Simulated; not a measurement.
# C_Si-V_C (Si site 2) axial (0) in a 96-atom cell of SiC (P6_3mc)

Aim: the structure, spin and electronic states of C_Si-V_C (Si site 2) axial in SiC (P6_3mc) with charge 0. The model is a cell of 96 host atoms with 1 site emptied and 1 C put on a site of the host.

Calculated with an electronic-structure code; plane-wave PAW DFT, PBE; relaxation and single points of a defect supercell.

## (1) The structure

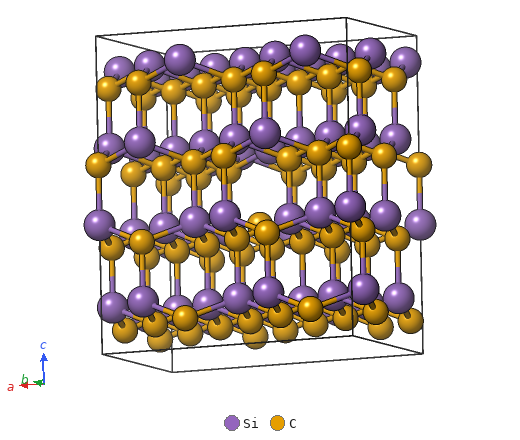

The starting structure, seen from a free direction (silicon purple, carbon orange). Some periodic images of atoms are drawn too.

The cell holds 95 atoms: 47 Si and 48 C. Cell: a = 10.718 Å, b = 10.718 Å, c = 10.129 Å, α = 90.0°, β = 90.0°, γ = 120.0°. It derives from SiC (space group P6_3mc). Nearest the centre at fractional (0.667, 0.500, 0.844): C80 at 0.95 Å, Si82 at 2.38 Å, Si59 at 2.38 Å, Si84 at 2.38 Å, C88 at 2.39 Å, C65 at 2.39 Å, C90 at 2.39 Å, Si9 at 3.24 Å.

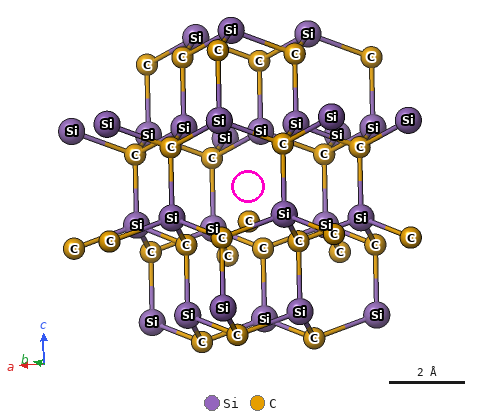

The atoms within 5 Å of the centre. A ring marks the centre wherever it is empty.

Known beforehand: the electronic dielectric constant, (7.02, 7.02, 7.32), and the static one, (10.34, 10.34, 11.03), from a response run on this crystal (DFPT, PBE) at that run's own cell.

The cell's shortest repeat is 10.1 Å.

## (2) Relaxing the atoms, PBE

Random displacements of about 0.05 Å break the site symmetry at the start, so that the relaxation can reach a distorted minimum if there is one. Forces are taken at the zone centre alone.

The input, q0.relax_smeared/input.yaml:

```yaml
crystal:
  lattice:
    - [4.6411886, 2.67959149, 0.0]
    - [-4.6411886, 2.67959149, 0.0]
    - [0.0, 0.0, 10.12929976]
  atoms:
    - { symbol: Si, position: [0.0, 0.0, 0.49984705] }
    - { symbol: Si, position: [0.33333333, 0.66666667, 0.49984705] }
    - { symbol: Si, position: [0.66666667, 0.33333333, 0.49984705] }
    - { symbol: Si, position: [0.0, 0.66666667, 0.24990202] }
    - { symbol: Si, position: [0.33333333, 0.33333333, 0.24990202] }
    - { symbol: Si, position: [0.66666667, 0.0, 0.24990202] }
    - { symbol: Si, position: [0.0, 0.33333333, 0.74990194] }
    - { symbol: Si, position: [0.33333333, 0.0, 0.74990194] }
    - { symbol: Si, position: [0.66666667, 0.66666667, 0.74990194] }
    - { symbol: Si, position: [0.0, 0.0, 0.99984698] }
    - { symbol: Si, position: [0.33333333, 0.66666667, 0.99984698] }
    - { symbol: Si, position: [0.66666667, 0.33333333, 0.99984698] }
    - { symbol: C, position: [0.0, 0.0, 0.18730022] }
    - { symbol: C, position: [0.33333333, 0.66666667, 0.18730022] }
    - { symbol: C, position: [0.66666667, 0.33333333, 0.18730022] }
    - { symbol: C, position: [0.0, 0.0, 0.68730009] }
    - { symbol: C, position: [0.33333333, 0.66666667, 0.68730009] }
    - { symbol: C, position: [0.66666667, 0.33333333, 0.68730009] }
    - { symbol: C, position: [0.0, 0.66666667, 0.43794092] }
    - { symbol: C, position: [0.33333333, 0.33333333, 0.43794092] }
    - { symbol: C, position: [0.66666667, 0.0, 0.43794092] }
    - { symbol: C, position: [0.0, 0.33333333, 0.93794079] }
    - { symbol: C, position: [0.33333333, 0.0, 0.93794079] }
    - { symbol: C, position: [0.66666667, 0.66666667, 0.93794079] }
  supercell: [2, 2, 1]
  defects: [{ substitution: { at: 79, symbol: C } }, { vacancy: 94 }]
basis:
  ecutwfc: 420
  xc_grid: 2
hamiltonian:
  xc: pbe
kpoints:
  mp_grid: { grid: [1, 1, 1] }
scf:
  occupations: { method: fermi_dirac, width: 0.01 }
  max_iter: 60
output:
  forces: true
  charged_corrections:
    epsilon: [7.02, 7.02, 7.32]
    static_epsilon: [10.34, 10.34, 11.03]
    defect_position: [0.666667, 0.5, 0.843921]
relax:
  f_tol: 0.01
  max_steps: 80
  random_displacement: { amplitude: 0.05, seed: 7099 }
checkpoint:
  write: "../q0.relax_smeared.run"
  compress: false
  write_wavefunctions: true
  write_every: 100000
```

Started as:

```console
$ dft run input.yaml --threads 4 --pin off --max-ram 9420MiB --backend cpu --events-out ev --progress --plain --runs-dir out
```

Numbers of over 12 decimals in the logs are rounded to 6 here.

The program printed:

```text
[... repeated set-up lines and file paths are left out, and long positions are rounded to six places ...]
Engine: dft, aarch64-unknown-linux-gnu
Pseudopotentials: kind: paw
Pseudopotential: Si, paw, valence charge 4, recommended cutoff 420 eV (normal), Si.paw
Pseudopotential: C, paw, valence charge 4, recommended cutoff 420 eV (normal), C.paw
Functional definition: PBE
  parameter kappa = 0.804
  parameter beta = 0.066725
  exchange = pbe_x(kappa = kappa, mu = beta*pi^2/3)
  correlation = pbe_c(beta = beta)
Crystal: 95 atoms, lattice volume = 1007.783 Å³
Basis set: ecut = 420 eV, 19671 PW (Γ), exchange–correlation on 144×144×144 points (8 copies of the dense FFT grid, shifted against one another)
Bands: 285, of which v1, the nominal top of the filled ones, is band 190 counted from 1 (189 counted from 0)
Symmetry: 1 space group operations
k-points: 1
Non-local potential: Si, projectors of the file, l = 0: 2, l = 1: 2, l = 2: 2
Non-local potential: C, projectors of the file, l = 0: 2, l = 1: 2, l = 2: 1
PAW form: soft (Blöchl's): semilocal exchange-correlation on the pseudo side does not see the compensation charge
PAW one-centre angular grid: Si, 110 points (default); XC on 64 Gauss nodes
PAW one-centre angular grid: C, 110 points (default); XC on 64 Gauss nodes
Initial density: superposition of atomic densities (neutral atoms: chi_scale 0, normalization atom), corrected by the library's trained network
Initial wavefunctions: pseudopotential atomic-orbital guess
Functional: x = pbe(κ = 0.804, μ = 0.219515), c = pbe(β = 0.066725)
SCF iter   1: F=—  HF=-41936.236324 eV  |F-HF|=—  |Δ(HF+E_count)|=         —  Δρ=7.51e-3  dr2=9.91e-1  ethr=1.77e-3  ⟨swp⟩=6.0  Hψ=1311  notcnv=0  defer=37
preconditioner: auto → Resta (q_TF=auto, 2.319 Å⁻¹)  ε∞=4.8  [insulator: Δε(μ)=0.782 eV  Ē_g=11.654 eV  σ=0.010 eV  W_gap=1.00  n_scr=210 (ndim 8)  ℏωp=22.8 eV  f_vac=0.000  D(μ)=0.00/eV (n_scr^D=0)  ε∞_Penn≈4.8]
SCF iter   2: F=—  HF=-41936.067749 eV  |F-HF|=—  |Δ(HF+E_count)|=   1.69e-1  Δρ=3.50e-3  dr2=2.65e-1  ethr=2.61e-4  ⟨swp⟩=2.0  Hψ=332  notcnv=0  defer=82
SCF iter   3: F=—  HF=-41936.008501 eV  |F-HF|=—  |Δ(HF+E_count)|=   5.92e-2  Δρ=6.94e-4  dr2=6.44e-3  ethr=6.98e-5  ⟨swp⟩=3.0  Hψ=347  notcnv=0  defer=87
SCF iter   4: F=—  HF=-41936.007479 eV  |F-HF|=—  |Δ(HF+E_count)|=   1.02e-3  Δρ=2.19e-4  dr2=8.15e-4  ethr=1.69e-6  ⟨swp⟩=2.0  Hψ=507  notcnv=0  defer=87
SCF iter   5: F=—  HF=-41936.009105 eV  |F-HF|=—  |Δ(HF+E_count)|=   1.63e-3  Δρ=4.65e-5  dr2=2.52e-5  ethr=2.14e-7  ⟨swp⟩=2.0  Hψ=337  notcnv=0  defer=87
SCF iter   6: F=-41936.009111 eV  HF=-41936.009111 eV  |F-HF|=2.29e-7  |Δ(HF+E_count)|=   5.94e-6  Δρ=1.12e-5  dr2=1.62e-6  ethr=6.58e-10  ⟨swp⟩=4.0  Hψ=859  notcnv=0
SCF 1 converged in 6 iterations: F = -41936.009111 eV  dr2 = 1.62e-6
  greatest PAW one-centre occupation: 0.659 electrons in one spin orbital (limit 2), on the C atom at site 79 (counted from 0), in its partial waves of l = 0
relax step   1: F+E_penalty+E_count = -41936.00911074 eV  Δ(F+E_penalty+E_count) = +0.000e0 eV  max|allowed force component| = 2.062e0 eV/Å  Δτ_max = 0.0000 Å  (6 SCF iters, dr2 threshold 2.50e-6 eV, accepted)
[... the SCF cycles and remarks between the steps are left out from here to the last step ...]
relax step   2: F+E_penalty+E_count = -41938.99874111 eV  Δ(F+E_penalty+E_count) = -2.990e0 eV  max|allowed force component| = 1.834e0 eV/Å  Δτ_max = 0.1255 Å  (6 SCF iters, dr2 threshold 1.00e-4 eV, accepted)
relax step   3: F+E_penalty+E_count = -41940.32483559 eV  Δ(F+E_penalty+E_count) = -1.326e0 eV  max|allowed force component| = 1.389e0 eV/Å  Δτ_max = 0.2000 Å  (6 SCF iters, dr2 threshold 1.00e-4 eV, accepted)
relax step   4: F+E_penalty+E_count = -41940.61964788 eV  Δ(F+E_penalty+E_count) = -2.948e-1 eV  max|allowed force component| = 4.700e-1 eV/Å  Δτ_max = 0.2000 Å  (6 SCF iters, dr2 threshold 1.00e-4 eV, accepted)
relax step   5: F+E_penalty+E_count = -41940.64748788 eV  Δ(F+E_penalty+E_count) = -2.784e-2 eV  max|allowed force component| = 1.830e-1 eV/Å  Δτ_max = 0.0998 Å  (6 SCF iters, dr2 threshold 2.53e-5 eV, accepted)
relax step   6: F+E_penalty+E_count = -41940.65670526 eV  Δ(F+E_penalty+E_count) = -9.217e-3 eV  max|allowed force component| = 3.023e-2 eV/Å  Δτ_max = 0.0212 Å  (6 SCF iters, dr2 threshold 3.83e-6 eV, accepted)
SCF iter   1: F=—  HF=-41940.655740 eV  |F-HF|=—  |Δ(HF+E_count)|=         —  Δρ=1.58e-4  dr2=2.48e-4  ethr=2.90e-7  ⟨swp⟩=5.0  Hψ=663  notcnv=0  defer=87
SCF iter   2: F=—  HF=-41940.655673 eV  |F-HF|=—  |Δ(HF+E_count)|=   6.64e-5  Δρ=8.00e-5  dr2=6.14e-5  ethr=6.54e-8  ⟨swp⟩=2.0  Hψ=471  notcnv=0  defer=87
SCF iter   3: F=—  HF=-41940.656964 eV  |F-HF|=—  |Δ(HF+E_count)|=   1.29e-3  Δρ=1.01e-5  dr2=8.50e-7  ethr=1.61e-8  ⟨swp⟩=2.0  Hψ=387  notcnv=0  defer=87
iter 4 did not close the SCF: its close was put off for the readings that it lacked (scf_convergence_deferred on its scf_iter line)
SCF iter   4: F=-41940.656964 eV  HF=-41940.656964 eV  |F-HF|=6.32e-9  |Δ(HF+E_count)|=   3.48e-8  Δρ=1.82e-6  dr2=4.69e-8  ethr=2.24e-10  ⟨swp⟩=2.0  Hψ=388  notcnv=0  defer=87
iter 5 did not close the SCF: its close was put off for the readings that it lacked (scf_convergence_deferred on its scf_iter line)
SCF iter   5: F=-41940.656964 eV  HF=-41940.656964 eV  |F-HF|=6.55e-10  |Δ(HF+E_count)|=   7.39e-9  Δρ=5.83e-7  dr2=3.33e-9  ethr=1.23e-11  ⟨swp⟩=2.0  Hψ=387  notcnv=0  defer=87
SCF iter   6: F=-41940.656964 eV  HF=-41940.656964 eV  |F-HF|=7.28e-12  |Δ(HF+E_count)|=   1.34e-9  Δρ=1.41e-7  dr2=2.50e-10  ethr=1.00e-12  ⟨swp⟩=1.0  Hψ=677  notcnv=0
SCF 7 converged in 6 iterations: F = -41940.656964 eV  dr2 = 2.50e-10
relax step   7: F+E_penalty+E_count = -41940.65696444 eV  Δ(F+E_penalty+E_count) = -2.592e-4 eV  max|allowed force component| = 7.439e-3 eV/Å  Δτ_max = 0.0024 Å  (6 SCF iters, accepted)
NSCF: frozen V_eff on 1 k-points
the band table was solved once a step of the walk had ended and its energy, with any forces and stress, was formed, with the checks that follow a solve (1348 applications of the Hamiltonian). They found nothing against the state; [...]
SCF converged after 6 iterations
Free energy (F): -41940.656964 eV
Harris-Foulkes:  -41940.656964 eV  (|F-HF|=7.28e-12)
Internal energy: -41940.656964 eV  (E = F + TS)
E sigma→0 (E₀):  -41940.656964 eV
Fermi energy:    10.973969 eV
--- Per-component energies (eV) ---
  E_band       = 1242.246076
  E_kinetic    = 6405.757727
  E_local      = -5300.045917  (includes V_loc(G=0)·N_el)
  E_nonlocal   = 2448.858035
  E_hartree    = 1645.759912
  E_xc         = -4983.831682
  E_vxc        = -5170.250631  (∫ρ·V_xc dr)
  E_paw        = -28861.608605  (= ΣΔE_a)
  E_vpaw       = -433.593196  (= ΣTr[D̂ρ^β])
  E_aug_tail   = 0.000584  (compensation charges beyond the density's cutoff)
  E_ewald      = -13295.547018
  E_smearing   = -0.000000  (= −TS)
  E_closure    = -0.000000  (closes the sum)
  Σ components = -41940.656964   (vs F -41940.656964, Δ=0.00e0)
--- Forces (eV/Å), atoms counted from 1 ---
  atom   1  Si     0.00179693    -0.00021731    -0.00100731
  atom   2  Si    -0.00196664     0.00207122    -0.00049047
  [... 21 atoms left out ...]
  atom  24  C      0.00005791    -0.00244653     0.00116544
  [... 34 atoms left out ...]
  atom  59  Si    -0.00009304    -0.00126010     0.00192727
  [... 5 atoms left out ...]
  atom  65  C      0.00700921    -0.00424185     0.00031768
  [... 14 atoms left out ...]
  atom  80  C     -0.00219172     0.00358690    -0.00743907
  atom  81  Si     0.00018739     0.00181291    -0.00039302
  atom  82  Si     0.00306755     0.00060664     0.00297898
  [... 1 atom left out ...]
  atom  84  Si    -0.00039626     0.00461882     0.00152378
  [... 3 atoms left out ...]
  atom  88  C     -0.00586111    -0.00362168     0.00127570
  [... 1 atom left out ...]
  atom  90  C     -0.00028822     0.00507824     0.00114968
  [... 4 atoms left out ...]
  atom  95  C      0.00102076    -0.00200497     0.00077623
  max |Σ_I F_I| component: 1.73e-5 eV/Å
--- Band table (eV) ---
  k-point 0: bands = ["-6.2185", "-5.4841", "-4.9478", "-4.8181", [... 277 left out ...] "16.9850", "17.1571", "17.1576", "17.2235"]
--- Relaxed structure (7 steps of the walk, 7 accepted, 0 SCFs on fresh bases) ---
  F+E_penalty+E_count = -41940.65696444 eV   max|allowed force component| = 7.439e-3 eV/Å
  atoms:
    - { symbol: Si, position: [-0.001695, -0.001615, 0.501051] }
    - { symbol: Si, position: [0.166872, 0.332109, 0.501047] }
    [... 21 atoms left out ...]
    - { symbol: C, position: [0.337477, 0.333249, 0.937999] }
    [... 34 atoms left out ...]
    - { symbol: Si, position: [0.666136, 0.331931, 1.005672] }
    [... 5 atoms left out ...]
    - { symbol: C, position: [0.666106, 0.352017, 0.686968] }
    [... 14 atoms left out ...]
    - { symbol: C, position: [0.666102, 0.499138, 0.692509] }
    - { symbol: Si, position: [0.828360, 0.824072, 0.748915] }
    - { symbol: Si, position: [0.498813, 0.499172, 1.005675] }
    [... 1 atom left out ...]
    - { symbol: Si, position: [0.833272, 0.666305, 1.005661] }
    [... 3 atoms left out ...]
    - { symbol: C, position: [0.518970, 0.499150, 0.686965] }
    [... 1 atom left out ...]
    - { symbol: C, position: [0.813250, 0.646291, 0.686967] }
    [... 4 atoms left out ...]
    - { symbol: C, position: [0.828830, 0.827778, 0.938008] }
```

Wall time 81 s (4 threads of Arm Neoverse N1, shared host); peak memory 1.2 GiB; 5.1 min of CPU time.

Relaxation path:

```csv
step,energy less that of the first step (eV),largest force component (eV/Å)
1,0.0000,2.0623
2,-2.9896,1.8343
3,-4.3157,1.3890
4,-4.6105,0.4700
5,-4.6384,0.1830
6,-4.6476,0.0302
7,-4.6479,0.0074
```

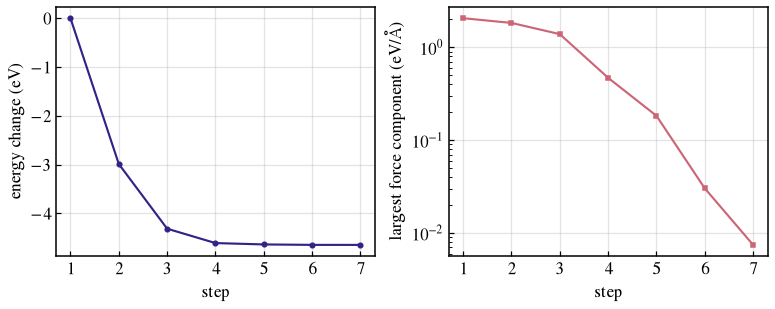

Energy and largest force along the relaxation.

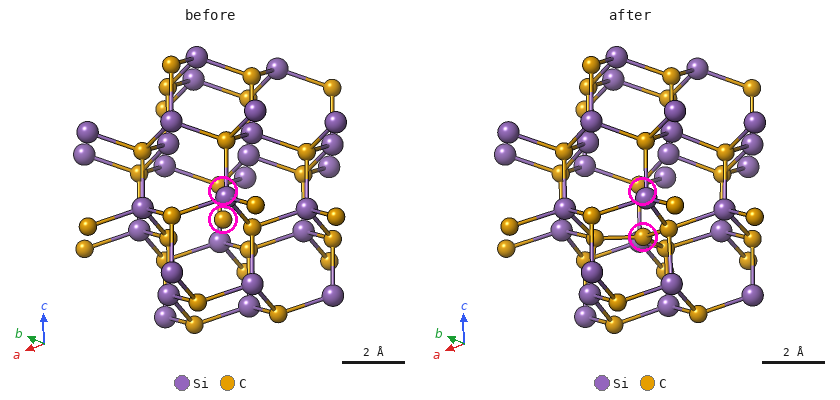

Before and after: the atoms that start within 5 Å of the centre. C80, which moves most, is ringed if it is among them. A ring with no atom in it marks the empty centre.

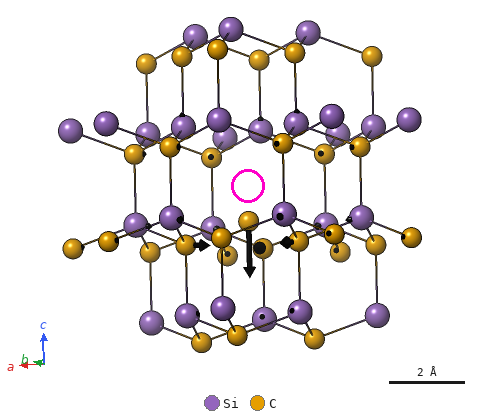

Displacements in the relaxation from the typed sites near the centre, exaggerated, the mean shift taken out; the longest in the cell stands for 0.58 Å. A ring marks the centre wherever it is empty.

The atoms that moved most (Å, from the sites as typed, ahead of the random displacement, the mean shift of all atoms taken out):

```csv
atom,dx,dy,dz,length
C80,0.000,0.000,-0.581,0.581
C65,-0.181,0.105,-0.003,0.209
C88,0.181,0.105,-0.003,0.209
C90,0.000,-0.209,-0.003,0.209
Si55,-0.041,0.067,-0.010,0.079
Si57,-0.078,0.002,-0.010,0.079
Si9,0.041,0.067,-0.010,0.079
Si79,0.078,0.002,-0.010,0.079
```

The largest force component ends at 0.0074 eV/Å, within the tolerance of 0.01 eV/Å. The energy fell by 4.65 eV, counted from the randomly displaced start.

The atoms nearest to the centre after the run:

```csv
atom,distance (Å)
C80,1.534
C90,2.234
C88,2.240
C65,2.244
Si84,2.422
Si82,2.430
Si59,2.433
Si81,3.158
Si31,3.161
Si79,3.163
Si57,3.168
Si9,3.171
Si55,3.173
C95,3.188
C46,3.191
C94,3.193
```

Among the atoms that came to bonding distance: C65–C80 1.58 Å (from 1.90); C88–C80 1.58 Å (from 1.90); C90–C80 1.58 Å (from 1.90).

(Part 1 of 2 ends here.)

[Logs are printed without paths, hosts, clocks, repeated set-up lines and the standing remarks that a program may print on its own settings, such as how far it seeks lower states.]

[Hosts, paths, dates, database ids (printed as entryN), source tags and the programs' standing remarks are cut or masked in the printed files.]

[A defect's name tells the site on which it was built; relaxed atoms can leave that site.]

[For some hosts the program warned that the k-mesh of the response run may be too coarse for force constants and the static dielectric constant; such warnings are not shown here.]
